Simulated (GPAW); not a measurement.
The Cu K edge of atom 3 in CuI (P4/nmm), with 4 I at 2.65 Å (distorted tetrahedral, site symmetry -4m2), was computed in 2 ways: full core hole (charged cell) and no core hole. Program and functional: GPAW, LDA, Gaussian full width 1.55 eV up to 4 eV, rising linearly to 3.5 eV at 25 eV; cells of 4 and 16 atoms (the run without a hole in the smaller).

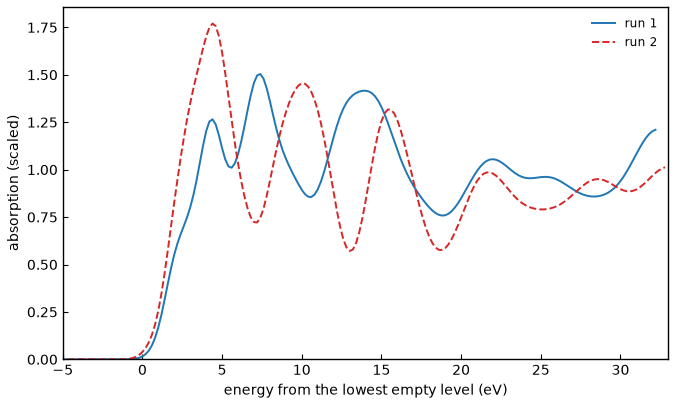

Each run is counted from its own lowest empty level or Fermi level and scaled to a mean of 1 over its first 20 eV.

**Question.** Which run is which?

Run 1: no core hole (area from −2 to 6 eV 4.4, main maxima 4.4 eV (1.27), 7.4 eV (1.50), 14.0 eV (1.42) and 22.0 eV (1.06)). Run 2: full core hole (charged cell) (area from −2 to 6 eV 6.4, main maxima 4.4 eV (1.77), 10.0 eV (1.45), 15.4 eV (1.32) and 21.8 eV (0.99)). With each curve scaled to its own mean, the area from −2 to 6 eV with the hole is 6.4 against 4.4, and the centre of weight from −1 to 20 eV moves by -0.9 eV: the hole pulls the absorber's empty states down.

Measured cost of the runs behind these results (GPAW, LDA, CuI, cutoff 430 eV), all on 4 MPI ranks of Arm Neoverse V2, shared host:

| run | atoms | k-mesh | spectrum's k-mesh | empty bands | core hole | wall time |
| --- | --- | --- | --- | --- | --- | --- |
| SCF | 4 | 6×6×4 | – | – | – | 11 s |
| core-level spectrum | 4 | 6×6×4 | 3×3×2 | 68 | – | 15 s |
| core-level spectrum | 16 | 2×2×2 | 2×2×2 | 263 | FCH | 2.9 min |

[Hosts, paths, dates, database ids (printed as entryN), source tags and the programs' standing remarks are cut or masked in the printed files.]

[Lists of maxima count a maximum above −3 eV only where it reaches 4 % of the highest in the window and stands out from its surroundings by 2 % of it (1.5 % where it reaches 55 %); shoulders and weaker maxima are passed over, and of the rest the first, up to two pre-edge ones and the few strongest are named.]
